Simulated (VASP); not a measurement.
# ZnS and CdS: how the bands change down the column

ZnS and CdS in one structure type (P6₃mc), both computed with TB-mBJ in VASP. They differ in one element alone, Zn and Cd, which stand in one column of the periodic table. Each panel has its zero at its own valence-band top.

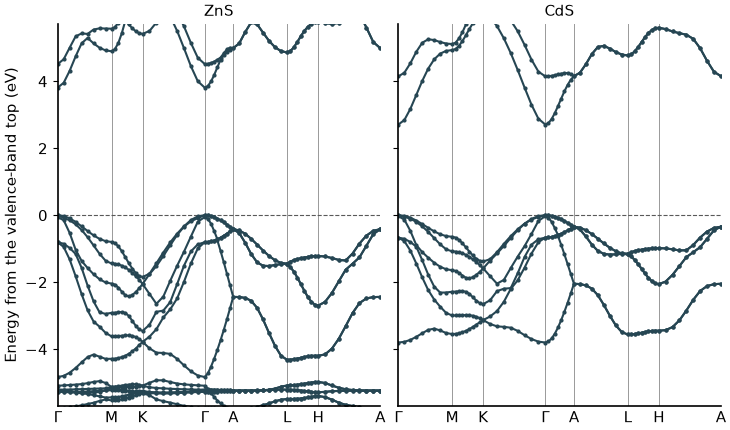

| compound | a (Å) | gap on the path (eV) | kind | valence top | conduction bottom |
| --- | --- | --- | --- | --- | --- |
| ZnS | 3.81 | 3.81 | direct | Γ | Γ |
| CdS | 4.15 | 2.71 | direct | Γ | Γ |

From ZnS to CdS the gap falls, from 3.81 to 2.71 eV. Both gaps are direct on this path. Spin–orbit coupling is left out, which matters most for the heaviest of them.

Wall times of the underlying runs (VASP, SCF and bands, TB-mBJ, 4 atoms, k-mesh 6×6×4, cutoff 350 eV), on shared hosts:

| formula | hardware | wall time |
| --- | --- | --- |
| ZnS | 8 MPI ranks of Intel Xeon Platinum 8259CL at 2.50GHz (Skylake/Cascade Lake) | 59 s |
| CdS | 4 MPI ranks of AMD EPYC 7R43 (Zen 3) | 97 s |
